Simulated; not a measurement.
# O_i in In₂O₃: formation energy and charge states

An O interstitial, placed in a void with 4 neighbours (O_i) in In₂O₃ (R3̄c), in a supercell of 80 atoms, by r²SCAN. Zero on the horizontal axis is the valence edge.

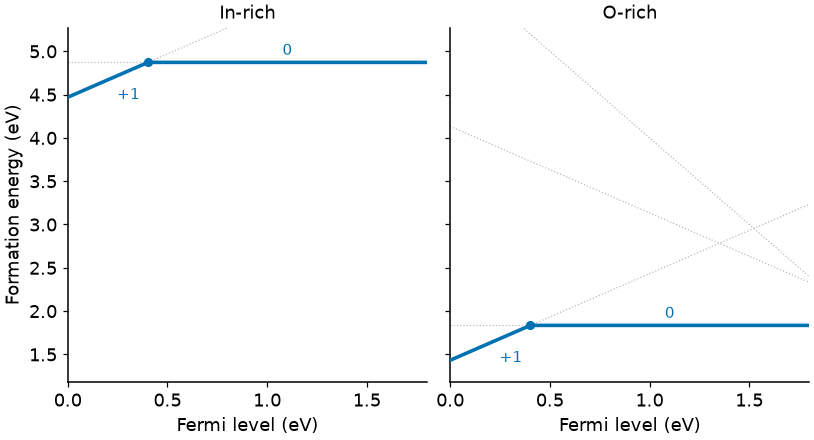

As the Fermi level rises through the gap, the lowest state goes +1 → 0. The transition level is ε(+1/0) = 0.40 eV, counted from the valence edge. Going from In-rich to O-rich conditions lowers all formation energies by 3.04 eV and leaves the transition levels where they are. Dotted lines continue the other charge states. Compounds other than the host aren't considered in these limits. Charge states from +1 to −2 were run. Only this site was run; in some charge states another one may be lower. Charged states carry corrections for the periodic images and the potential's zero, of up to 0.29 eV. The gap is 1.80 eV in r²SCAN, as a rule still less than the measured one.

Values given without a source come from calculations.

Measured cost of this study's runs, whether or not they are used above, on shared hosts:

| run | level | formula | atoms | charge | k-mesh | cutoff | hardware | runs | wall time |
| --- | --- | --- | --- | --- | --- | --- | --- | --- | --- |
| cell relaxation | r2SCAN | In2O3 | 10 | 0 | 6×6×6 | 500 eV | 10 threads of AMD EPYC 7R13 (Zen 3) | 1 | 7.3 s |
| SCF | r2SCAN | In2O3 | 10 | 0 | 6×6×6 | 500 eV | 10 threads of AMD EPYC 7R13 (Zen 3) | 1 | 1.7 s |
| SCF | r2SCAN | In2O3 | 80 | 0 | 1×1×1 | 500 eV | 1 × NVIDIA H100 80GB HBM3 with 10 threads of AMD EPYC 7R13 (Zen 3) | 1 | 2.5 s |
| relaxation of atoms | r2SCAN | In2O3 | 80 | 0 | 1×1×1 | 500 eV | 1 × NVIDIA H100 80GB HBM3 with 10 threads of AMD EPYC 7R13 (Zen 3) | 2 | 3.6 to 5.2 s each |
| relaxation of atoms | r2SCAN | In32O49 | 81 | -2 to 0 | 1×1×1 | 500 eV | 1 × NVIDIA H100 80GB HBM3 with 10 threads of AMD EPYC 7R13 (Zen 3) | 2 | 16 to 20 s each |
| relaxation of atoms | r2SCAN, spin-polarised | In32O49 | 81 | -2 to +1 | 1×1×1 | 500 eV | 1 × NVIDIA H100 80GB HBM3 with 10 threads of AMD EPYC 7R13 (Zen 3) | 4 | 23 to 33 s each |
| relaxation of atoms and bands | r2SCAN | In2O3 | 10 | 0 | 2×2×2 | 500 eV | 10 threads of AMD EPYC 7R13 (Zen 3) | 1 | 6.5 s |
| SCF, from a saved state | r2SCAN | In32O49 | 81 | -2 to 0 | 2×2×2 | 500 eV | 1 × NVIDIA H100 80GB HBM3 with 10 threads of AMD EPYC 7R13 (Zen 3) | 6 | 3.9 to 7.8 s each |
| SCF and fields at the nuclei, from a saved state | r2SCAN, spin-polarised | In32O49 | 81 | -2 to +1 | 2×2×2 | 500 eV | 1 × NVIDIA H100 80GB HBM3 with 10 threads of AMD EPYC 7R13 (Zen 3) | 4 | 17 to 19 s each |
| SCF and bands | r2SCAN | In2O3 | 10 | 0 | 4×4×4 | 500 eV | 10 threads of AMD EPYC 7R13 (Zen 3) | 1 | 6.2 s |
| place-levels (post-processing) | r2SCAN | In32O49 | 81 | 0 | – | – | 10 threads of AMD EPYC 7R13 (Zen 3) | 1 | 0.55 s |

Each time is that of one step. Some steps read the files of earlier runs, which need not all be listed here.
